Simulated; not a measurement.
**RbBr: band edges against volume**

Aim: follow the gap, extrema and masses of RbBr with volume.

Program: an electronic-structure code. Level of theory: DFT LDA, scalar-relativistic, plane waves, PAW. Results are calculated unless marked as measured.

The database entry behind the starting cell differs from later determinations by our own check (about 0.5 % short), so it need not match the best structure at ambient conditions.

**1. The structure**

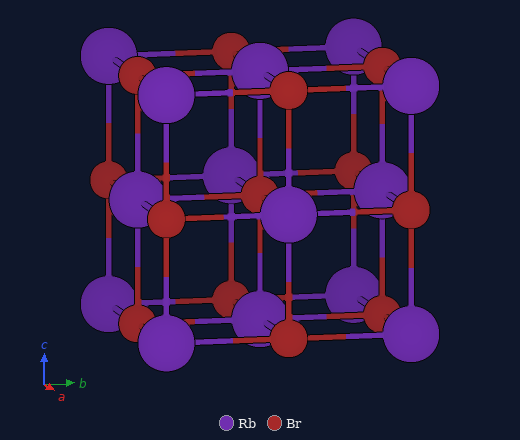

The cell as given, slightly off an axis (rubidium purple, bromine red). This picture shows the conventional cell, with its axes. Some periodic images of atoms are drawn too.

**2. The cell as tabulated**

The cell keeps its given size, so that the results do not carry the functional's error in volume. Symmetry or small forces leave the ions in place.

File input.yaml:

```yaml
crystal:
  lattice:
    - [0.0, 3.427, 3.427]
    - [3.427, 0.0, 3.427]
    - [3.427, 3.427, 0.0]
  atoms:
    - { symbol: Rb, position: [0.0, 0.0, 0.0] }
    - { symbol: Br, position: [0.5, 0.5, 0.5] }
kpoints:
  mp_grid: { grid: [6, 6, 6] }
hamiltonian:
  xc: lda
scf:
  occupations: { method: gaussian, width: 0.02 }
output:
  forces: true
  stress: true
  eigenvalues: true
  populations: true
  write_density: true
  write_potential: true
  elf: true
  volumetric_format: npy
```

Command:

```bash
dft run input.yaml --threads 4 --pin off --max-ram 8192MiB --backend cpu --events-out ev --progress --plain --runs-dir out
```

Numbers of over 12 decimals in the logs are rounded to 6 here.

The log of the run:

```text
Engine: dft, x86_64-unknown-linux-gnu
Pseudopotentials: kind: paw
Pseudopotential: Rb, paw, valence charge 9, recommended cutoff 420 eV (normal), Rb.paw
Pseudopotential: Br, paw, valence charge 7, recommended cutoff 420 eV (normal), Br.paw
Functional definition: SPW92
  exchange = slater_x
  correlation = pw_c
Crystal: 2 atoms, lattice volume = 80.496 Å³
Basis set: ecut = 420 eV, 1591 PW (Γ)
Bands: 12, of which v1, the nominal top of the filled ones, is band 8 counted from 1 (7 counted from 0)
Symmetry: 48 space group operations
Space group: Fm-3m (ITA 225), of the structure as read, at distance tolerance 4.3e-5 Å
k-points: 16 of 216
Non-local potential: Rb, projectors of the file, l = 0: 3, l = 1: 2, l = 2: 2
Non-local potential: Br, projectors of the file, l = 0: 2, l = 1: 2, l = 2: 2
PAW form: soft (Blöchl's): semilocal exchange-correlation on the pseudo side does not see the compensation charge
PAW frozen core: Rb, regenerated for the run's functional, and the local potential with it (the file was generated under x = pbe(κ = 0.804, μ = 0.219515), c = pbe(β = 0.066725))
PAW frozen core: Br, regenerated for the run's functional, and the local potential with it (the file was generated under x = pbe(κ = 0.804, μ = 0.219515), c = pbe(β = 0.066725))
PAW one-centre angular grid: Rb, 110 points (default); XC on 64 Gauss nodes
PAW one-centre angular grid: Br, 110 points (default); XC on 64 Gauss nodes
Initial density: superposition of atomic densities (neutral atoms: chi_scale 0, normalization atom), corrected by the library's trained network
Initial wavefunctions: pseudopotential atomic-orbital guess
Functional: x = slater, c = lda
SCF iter   1: F=—  HF=-5868.102116 eV  |F-HF|=—  |Δ(HF+E_count)|=         —  Δρ=3.98e-3  dr2=8.93e-3  ethr=1.77e-3  ⟨swp⟩=7.8  Hψ=1379  notcnv=0
preconditioner: auto → none  [insulator: Δε(μ)=3.902 eV  Ē_g=13.044 eV  σ=0.020 eV  W_gap=1.00  n_scr=14 (ndim 8)  ℏωp=15.5 eV  f_vac=0.082  D(μ)=0.00/eV (n_scr^D=0)  ε∞_Penn≈2.4]
SCF iter   2: F=—  HF=-5868.100442 eV  |F-HF|=—  |Δ(HF+E_count)|=   1.67e-3  Δρ=1.94e-3  dr2=1.55e-3  ethr=5.58e-5  ⟨swp⟩=2.8  Hψ=412  notcnv=0
SCF iter   3: F=—  HF=-5868.100196 eV  |F-HF|=—  |Δ(HF+E_count)|=   2.46e-4  Δρ=3.65e-4  dr2=1.74e-4  ethr=9.68e-6  ⟨swp⟩=2.2  Hψ=305  notcnv=0
SCF iter   4: F=—  HF=-5868.100146 eV  |F-HF|=—  |Δ(HF+E_count)|=   4.98e-5  Δρ=3.51e-5  dr2=6.51e-7  ethr=1.08e-6  ⟨swp⟩=2.1  Hψ=242  notcnv=0
SCF iter   5: F=—  HF=-5868.100143 eV  |F-HF|=—  |Δ(HF+E_count)|=   2.55e-6  Δρ=1.06e-5  dr2=2.49e-8  ethr=4.07e-9  ⟨swp⟩=2.1  Hψ=321  notcnv=0
SCF iter   6: F=-5868.100143 eV  HF=-5868.100143 eV  |F-HF|=4.51e-10  |Δ(HF+E_count)|=   2.44e-9  Δρ=9.72e-7  dr2=6.33e-10  ethr=1.56e-10  ⟨swp⟩=6.9  Hψ=1222  notcnv=0
SCF 1 converged in 6 iterations: F = -5868.100143 eV  dr2 = 6.33e-10
  greatest PAW one-centre occupation: 0.973 electrons in one spin orbital (limit 2), on the Rb atom at site 0 (counted from 0), in its partial waves of l = 0
SCF converged after 6 iterations
Free energy (F): -5868.100143 eV
Harris-Foulkes:  -5868.100143 eV  (|F-HF|=4.51e-10)
Internal energy: -5868.100143 eV  (E = F + TS)
E sigma→0 (E₀):  -5868.100143 eV
Fermi energy:    2.902536 eV
--- Per-component energies (eV) ---
  E_band       = -111.614380
  E_kinetic    = 327.390303
  E_local      = -805.015999  (includes V_loc(G=0)·N_el)
  E_nonlocal   = 249.048349
  E_hartree    = 205.482487
  E_xc         = -390.908236
  E_vxc        = -242.029947  (∫ρ·V_xc dr)
  E_paw        = -4684.235367  (= ΣΔE_a)
  E_vpaw       = -51.971583  (= ΣTr[D̂ρ^β])
  E_aug_tail   = -0.000001  (compensation charges beyond the density's cutoff)
  E_ewald      = -770.339449
  E_core_change = 0.477770  (= ΣΔE_core)
  E_smearing   = -0.000000  (= −TS)
  E_closure    = 0.000000  (closes the sum)
  Σ components = -5868.100143   (vs F -5868.100143, Δ=0.00e0)
--- Forces (eV/Å), atoms counted from 1 ---
  atom   1  Rb     0.00000000    -0.00000000     0.00000000
  atom   2  Br     0.00000000     0.00000000    -0.00000000
  max |Σ_I F_I| component: 9.47e-30 eV/Å
--- Stress (GPa, compression-positive) ---
       -1.229577       0.000000      -0.000000
       -0.000000      -1.229577      -0.000000
       -0.000000       0.000000      -1.229577
  P = ⅓ Tr σ = -1.2296 GPa (-12.296 kbar)
--- Band table (eV; the first three rows and the last of 16) ---
  k-point 0: bands = [... 4 lower, -7.4939, 0.9277, 0.9277, 0.9277, 4.8773, 7.9691, 7.9691, 7.9691]
  k-point 1: bands = [... 4 lower, -7.4840, 0.5949, 0.8281, 0.8281, 5.5433, 7.8069, 8.2999, 8.2999]
  k-point 2: bands = [... 4 lower, -7.4644, 0.0837, 0.6427, 0.6427, 6.8150, 7.9354, 9.2207, 9.2207]
  k-point 15: bands = [... 4 lower, -7.5017, 0.4875, 0.4917, 0.6497, 6.9434, 8.4790, 8.6037, 9.6358]
--- Löwdin populations: 2 sites ---
  site symbol       q [e]
     0     Rb      8.2882
     1     Br      7.6511
  spilling = 0.003797 (of n_electrons = 16.000000)
```

It took 0.42 s on 4 threads of Intel Xeon Platinum 8488C (Sapphire Rapids), shared host; peak memory 0.4 GiB; 1.1 s of CPU time.

This step gave:

```yaml
free_energy: -5868.1001 eV
pressure: -1.230 GPa
energy_per_atom: -2934.0501 eV
volume_per_atom: 40.25 Å³/atom
vbm_k: 0, 0, 0
cbm_k: 0, 0, 0
gap_on_the_ground_state_mesh: 3.950 eV
direct_gap_on_the_ground_state_mesh: 3.950 eV
```

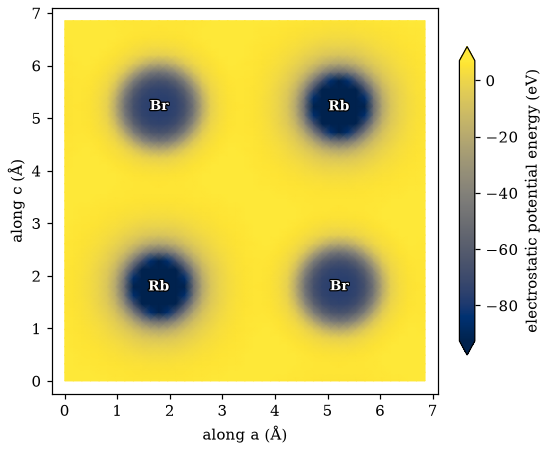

Electrostatic potential energy in the ac plane of the conventional cell at fractional y = 0.000, with atoms of Rb and Br within 0.2 Å of it. With pseudopotentials it is smooth inside the atoms' cores, unlike the true potential. The map starts off the cell's origin, so that atoms lie inside it.

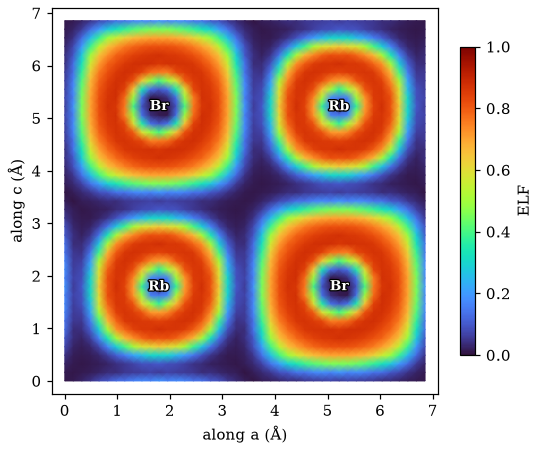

ELF in the ac plane of the conventional cell at fractional y = 0.000, with atoms of Rb and Br within 0.2 Å of it. It is the smooth field of the valence electrons, not physical close to the nuclei. The map starts off the cell's origin, so that atoms lie inside it.

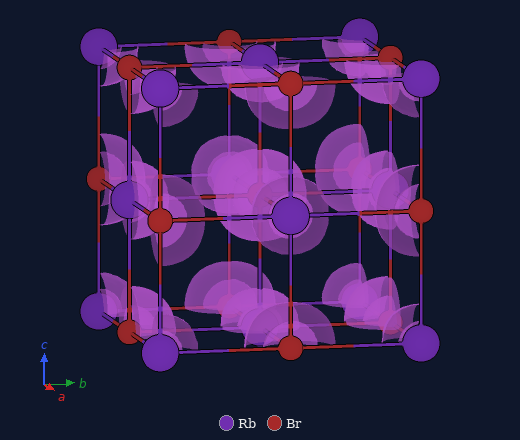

Surface of ELF = 0.8.

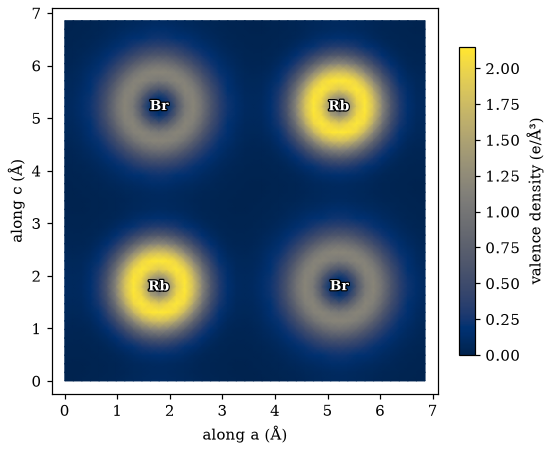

Valence density in the ac plane of the conventional cell at fractional y = 0.000, with atoms of Rb and Br within 0.2 Å of it. It is the smooth field of the valence electrons, not physical close to the nuclei. The map starts off the cell's origin, so that atoms lie inside it.

The run ends at a pressure of -1.23 GPa.

**3. Another volume, V/V0 1.06**

The next volume of the series.

The cell differs from the one that the last finished run ended in (a 4.847 → 4.942 Å, b 4.847 → 4.942 Å, c 4.847 → 4.942 Å).

input.yaml, the sections that differ from step 2:

```yaml
crystal:
  lattice:
    - [0.0, 3.4942131424, 3.4942131424]
    - [3.4942131424, 0.0, 3.4942131424]
    - [3.4942131424, 3.4942131424, 0.0]
  atoms:
    - { symbol: Rb, position: [0.0, 0.0, 0.0] }
    - { symbol: Br, position: [0.5, 0.5, 0.5] }
output:
  forces: true
  stress: true
  eigenvalues: true
  write_density: true
  write_potential: true
  elf: true
  volumetric_format: npy
# kpoints, hamiltonian, scf: as in step 2
```

The log of the run:

```text
[...]
Crystal: 2 atoms, lattice volume = 85.325 Å³
Basis set: ecut = 420 eV, 1687 PW (Γ)
Bands: 12, of which v1, the nominal top of the filled ones, is band 8 counted from 1 (7 counted from 0)
Symmetry: 48 space group operations
[...]
k-points: 16 of 216
[...]
SCF iter   1: F=—  HF=-5868.055829 eV  |F-HF|=—  |Δ(HF+E_count)|=         —  Δρ=3.86e-3  dr2=8.61e-3  ethr=1.77e-3  ⟨swp⟩=7.8  Hψ=1371  notcnv=0
[...]
SCF iter   6: F=-5868.053824 eV  HF=-5868.053824 eV  |F-HF|=7.18e-9  |Δ(HF+E_count)|=   2.77e-8  Δρ=2.72e-6  dr2=9.74e-9  ethr=6.23e-10  ⟨swp⟩=7.1  Hψ=1282  notcnv=0
SCF 1 converged in 6 iterations: F = -5868.053824 eV  dr2 = 9.74e-9
[...]
SCF converged after 6 iterations
Free energy (F): -5868.053824 eV
[...]
Internal energy: -5868.053824 eV  (E = F + TS)
E sigma→0 (E₀):  -5868.053824 eV
Fermi energy:    2.458150 eV
[...]
--- Stress (GPa, compression-positive) ---
       -1.803837      -0.000000       0.000000
        0.000000      -1.803837       0.000000
       -0.000000       0.000000      -1.803837
  P = ⅓ Tr σ = -1.8038 GPa (-18.038 kbar)
--- Band table (eV; the first three rows and the last of 16) ---
  k-point 0: bands = [... 4 lower, -7.9886, 0.5501, 0.5501, 0.5501, 4.3661, 7.5727, 7.5727, 7.5727]
  k-point 1: bands = [... 4 lower, -7.9821, 0.2504, 0.4647, 0.4647, 4.9917, 7.4026, 7.8848, 7.8848]
  k-point 2: bands = [... 4 lower, -7.9694, -0.2135, 0.3044, 0.3044, 6.2367, 7.4534, 8.7507, 8.7507]
  k-point 15: bands = [... 4 lower, -7.9967, 0.1268, 0.1588, 0.2836, 6.5669, 7.8527, 8.0815, 9.0202]
```

Elapsed: 0.5 s, on 4 threads; peak memory 0.4 GiB.

This step gave:

| Quantity | Value |
| --- | --- |
| free energy | -5868.0538 eV |
| pressure | -1.804 GPa |
| energy per atom | -2934.0269 eV |
| volume per atom | 42.66 Å³/atom |
| gap on the ground-state mesh | 3.816 eV |
| direct gap on the ground-state mesh | 3.816 eV |

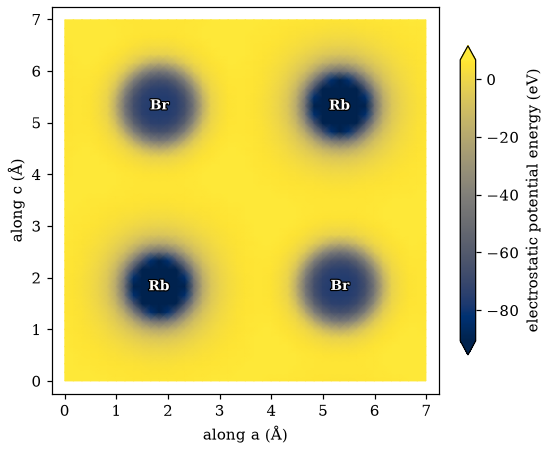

Electrostatic potential energy in the ac plane of the conventional cell at fractional y = 0.000, with atoms of Rb and Br within 0.2 Å of it. With pseudopotentials it is smooth inside the atoms' cores, unlike the true potential. The map starts off the cell's origin, so that atoms lie inside it.

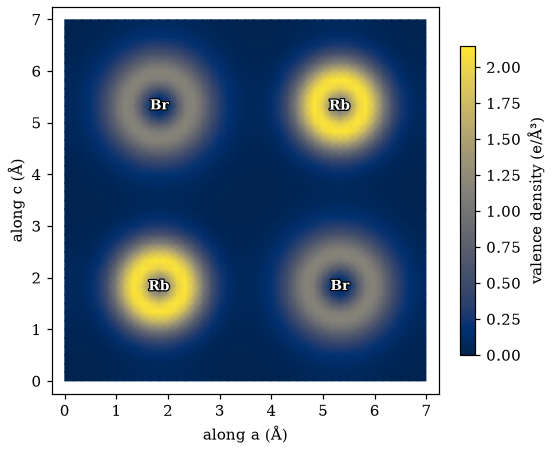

Valence density in the ac plane of the conventional cell at fractional y = 0.000, with atoms of Rb and Br within 0.2 Å of it. It is the smooth field of the valence electrons, not physical close to the nuclei. The map starts off the cell's origin, so that atoms lie inside it.

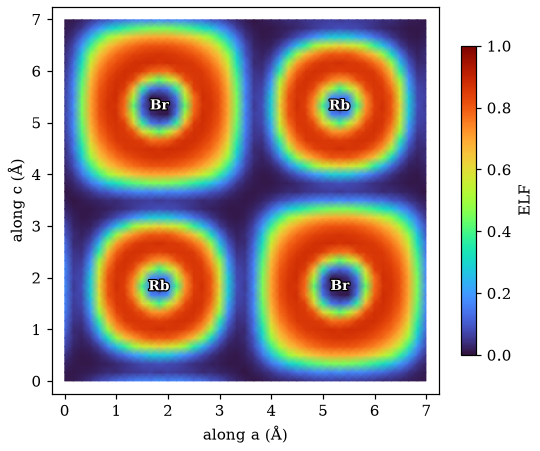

ELF in the ac plane of the conventional cell at fractional y = 0.000, with atoms of Rb and Br within 0.2 Å of it. It is the smooth field of the valence electrons, not physical close to the nuclei. The map starts off the cell's origin, so that atoms lie inside it.

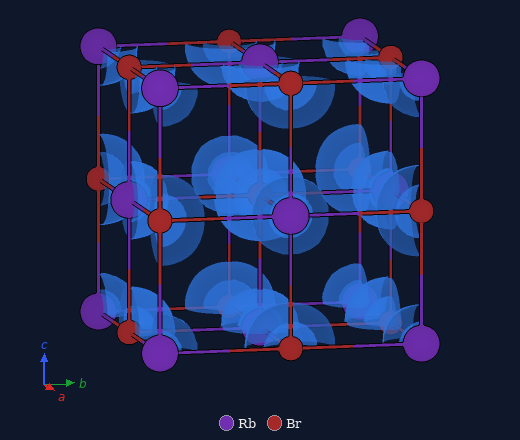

Surface of ELF = 0.8.

Between step 2 and this run (V/V0 1.06) the value for the gap on the ground-state mesh moves from 3.95 eV to 3.82 eV.

**4. Bands over the whole zone, V/V0 1.06**

Transport needs the bands over the whole zone. They are solved at fixed density on 12×12×12 points, with empty bands.

input.yaml, the sections that differ from step 3:

```yaml
kpoints:
  mp_grid: { grid: [6, 6, 6] }
  band_path:
    path:
      - [[0.0, 0.0, 0.0], [0.5, 0.0, 0.5], [0.625, 0.25, 0.625]]
      - [[0.375, 0.375, 0.75], [0.0, 0.0, 0.0], [0.5, 0.5, 0.5], [0.5, 0.25, 0.75], [0.5, 0.0, 0.5]]
    npoints: 8
scf:
  occupations: { method: gaussian, width: 0.01 }
  n_extra_bands: 8
output:
  eigenvalues: true
  boltztrap: { nscf_kmesh: [12, 12, 12] }
checkpoint:
  read: start.run
  write: ck
  compress: false
  write_wavefunctions: false
  write_every: 100000
# crystal, hamiltonian: as in step 3
```

The log of the run:

```text
[...]
Crystal: 2 atoms, lattice volume = 85.325 Å³
Basis set: ecut = 420 eV, 1687 PW (Γ)
Bands: 16, of which v1, the nominal top of the filled ones, is band 8 counted from 1 (7 counted from 0)
Symmetry: 48 space group operations
[...]
k-points: 16 of 216
[...]
Stability of the state it starts from, as read at its close in the unpolarized treatment: not read negative (Ritz values of 1 − χ₀K, real part plus size of imaginary part, from 0.96 to 1.2, by its mixing steps under the symmetry group of the SCF that read it)
[...]
iter 1 solved again at ethr=1.56e-7 eV; its pass at ethr=3.10e-3 eV (dr2=2.50e-5 eV) is discarded
SCF iter   1: F=—  HF=-5868.053824 eV  |F-HF|=—  |Δ(HF+E_count)|=         —  Δρ=3.01e-6  dr2=1.06e-8  ethr=1.56e-7  ⟨swp⟩=3.5  Hψ=2543  notcnv=0
eigensolver tolerance schedule: the retry pair's looser diagonalisation over-reported the residual by 2359.16 of it (diagonalisation noise at 0.14 of the residual, at the tolerance the schedule requests for it); recorded, not acted on — ethr = c·dr2/N_el stays at c = 1.0e-1
[...]
SCF iter   2: F=-5868.053824 eV  HF=-5868.053824 eV  |F-HF|=2.03e-10  |Δ(HF+E_count)|=   4.16e-8  Δρ=7.81e-7  dr2=4.76e-10  ethr=6.62e-11  ⟨swp⟩=5.9  Hψ=1073  notcnv=0
SCF 1 converged in 2 iterations: F = -5868.053824 eV  dr2 = 4.76e-10
[...]
NSCF: frozen V_eff on 50 k-points
[...]
SCF converged after 2 iterations
Free energy (F): -5868.053824 eV
[...]
Internal energy: -5868.053824 eV  (E = F + TS)
E sigma→0 (E₀):  -5868.053824 eV
Fermi energy:    2.458045 eV
[...]
--- Band table (eV; the first three rows and the last of 16) ---
  k-point 0: bands = [... 4 lower, -7.9885, 0.5500, 0.5500, 0.5500, 4.3661, 7.5727, 7.5727, 7.5727, ... 4 higher]
  k-point 1: bands = [... 4 lower, -7.9820, 0.2503, 0.4646, 0.4646, 4.9916, 7.4026, 7.8848, 7.8848, ... 4 higher]
  k-point 2: bands = [... 4 lower, -7.9693, -0.2135, 0.3043, 0.3043, 6.2367, 7.4534, 8.7507, 8.7507, ... 4 higher]
  k-point 15: bands = [... 4 lower, -7.9967, 0.1267, 0.1587, 0.2835, 6.5669, 7.8527, 8.0815, 9.0202, ... 4 higher]
```

The job ended after 1.1 s (4 threads; peak memory 0.38 GiB).

The electronic bands at the labelled points (eV, zero at the Fermi level of the run; v1 is the highest filled band, c1 the lowest empty one):

```
    point     v3     v2     v1    c1    c2    c3    c4
        Γ  -1.91  -1.91  -1.91  1.91  5.12  5.12  5.12
        X  -2.39  -2.07  -2.07  3.46  4.67  6.62  7.05
        U  -2.39  -2.33  -2.16  4.13  5.62  5.76  6.49
jump to K  -2.39  -2.33  -2.16  4.13  5.62  5.76  6.49
        Γ  -1.91  -1.91  -1.91  1.91  5.12  5.12  5.12
        L  -2.86  -2.23  -2.23  4.41  5.29  7.19  7.19
        W  -2.37  -2.26  -2.26  4.82  4.82  5.81  6.21
        X  -2.39  -2.07  -2.07  3.46  4.67  6.62  7.05
```

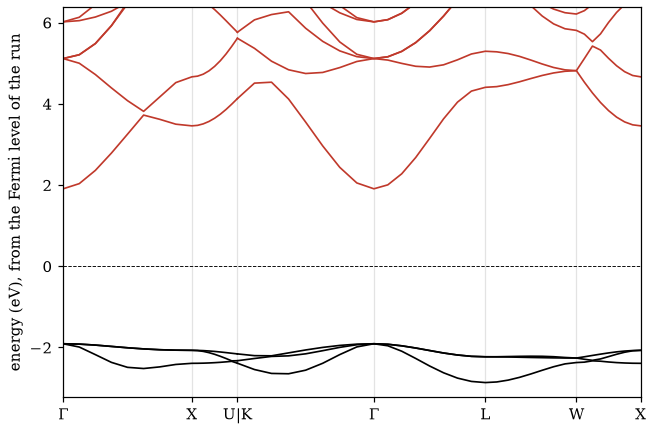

Electronic bands along the path; lines of filled and empty bands in two colours.

On this path the gap is direct, 3.82 eV, with the valence top at Γ and the conduction bottom at Γ.

(Continued in part 2 of 3.)

[Launcher and loader lines and one remark on files are left out of these logs.]

[Logs are printed without paths, hosts, clocks, repeated set-up lines and the standing remarks that a program may print on its own settings, such as how far it seeks lower states.]

[Hosts, paths, dates, database ids (printed as entryN), source tags and the programs' standing remarks are cut or masked in the printed files.]
